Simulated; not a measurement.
Consider EuZn2Sb2, space group P-3m1.

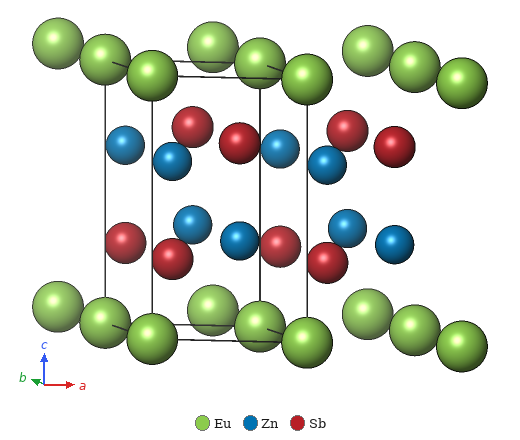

The structure (europium green, zinc blue, antimony red). 2×2×1 cells are drawn. Some periodic images of atoms are drawn too.

```yaml
crystal:
  lattice:
    - [4.51087, 0.00000, 0.00000]
    - [-2.25543, 3.90652, 0.00000]
    - [0.00000, 0.00000, 7.52255]
  atoms:
    - { symbol: Eu, position: [0.00000, 0.00000, 0.00000] }
    - { symbol: Zn, position: [0.66667, 0.33333, 0.36150] }
    - { symbol: Zn, position: [0.33333, 0.66667, 0.63850] }
    - { symbol: Sb, position: [0.66667, 0.33333, 0.73257] }
    - { symbol: Sb, position: [0.33333, 0.66667, 0.26743] }
```

Method: PBE with U = 6 eV on Eu f; plane-wave spin-polarised DFT, collinear, default PAW files, self-consistent single point. Run with cutoff 420 eV, 10×10×6 k-mesh, Fermi-Dirac occupations, smearing width 0.05 eV, search for lower states off, initial order ferro +, supercell matrix ([1, 0, 0], [0, 1, 0], [0, 0, 1]), start orbitals atoms, starting moments 7 0 0 0 0 μB. The run is spin-polarised. Functional: PBE with U = 6 eV on Eu f. The cell is a computed entry of a database, at its computed volume; whether it is the phase that this substance takes at low temperature was not checked, so the results belong to this structure alone. The program's own search for lower states was off in the run that this rests on. The 4f shell is half filled, so it carries no orbital moment to first order.

Give the site moment at this level of theory.

By Hund's rule a half-filled 4f shell holds seven parallel spins, so Eu carries about 7 μB. The site moments add up to 6.87 μB, near the cell's 6.99 μB; the rest lies between the atoms. Symmetry leaves 3 kinds of site among the 5 atoms, and equivalent atoms carry values of equal size. Of the site moment by atom, the largest in size is 6.93 μB, on Eu1.

Site moment by atom:

| atom | site moment (μB) |
| --- | --- |
| Eu1 | 6.93 |
| Zn2 | -0.01 |
| Zn3 | -0.01 |
| Sb4 | -0.02 |
| Sb5 | -0.02 |

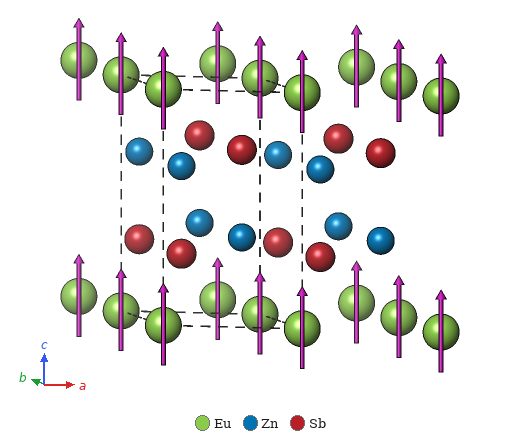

Site moment as arrows, the longest 6.93 μB. Up and down stand for the sign. Arrows give size and sign along the axis of quantisation, drawn up and down the page. 2×2×1 cells are drawn.

Run time: 24 s on 4 threads of Arm Neoverse V2, shared host (SCF, PBE+U, spin-polarised, EuZn2Sb2, 5 atoms, k-mesh 10×10×6, cutoff 420 eV).

[Logs and program files are shortened in this print: banners, set-up blocks, solver, clock and traceback lines can be left out without a mark of their own.]

[Logs are printed without paths, hosts, clocks, repeated set-up lines and the standing remarks that a program may print on its own settings, such as how far it seeks lower states.]

[Hosts, paths, dates, database ids (printed as entryN), source tags and the programs' standing remarks are cut or masked in the printed files.]

[Where a cell is said to come from a database of computed structures, the database is the Materials Project.]
